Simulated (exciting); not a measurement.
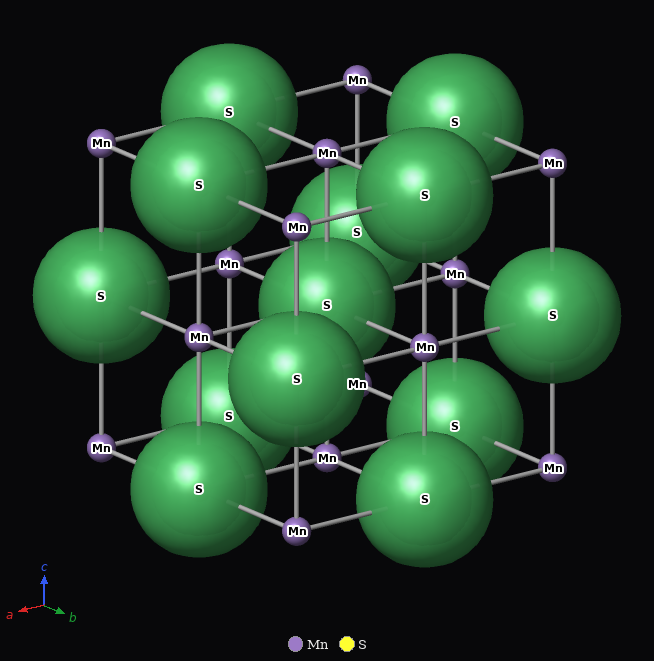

Figure. MnS. Isosurface of the ELF at 0.75 (green), seen at an oblique angle. Core shells and regions of very low density are left out. Sticks mark near contacts.

Space group Fm-3m; spin-polarised.

These are results of exciting Kohn-Sham DFT of a periodic cell, BLYP, all-electron LAPW+lo, shipped species files in exciting sodium, not measurements.

```
Mn S
1.0
     5.20900    0.00000    0.00000
     0.00000    5.20900    0.00000
     0.00000    0.00000    5.20900
Mn S
4 4
Direct
  0.00000 0.00000 0.00000
  0.50000 0.50000 0.00000
  0.50000 0.00000 0.50000
  0.00000 0.50000 0.50000
  0.50000 0.00000 0.00000
  0.00000 0.50000 0.00000
  0.00000 0.00000 0.50000
  0.50000 0.50000 0.50000
```

### Identify the bonds, lone pairs and shells in this picture.

The ELF exceeds this value in four regions wrapped around S (the valence shell of each), counted in one cell of 8 atoms. Regions shared between cells count once.

Values along the shortest contacts:
Mn–S (2.60 Å): the ELF peaks at about 0.85 in the valence shell of S, 0.9 Å from its nucleus, and drops to about 0.15 between the two atoms.

The BLYP single point behind this (2 atoms in its input) took 2.9 min of wall time on one thread of Intel Xeon Platinum 8488C (Sapphire Rapids). Command: `OMP_NUM_THREADS=1 exciting_smp`. The host was shared with other jobs, which can slow a run.
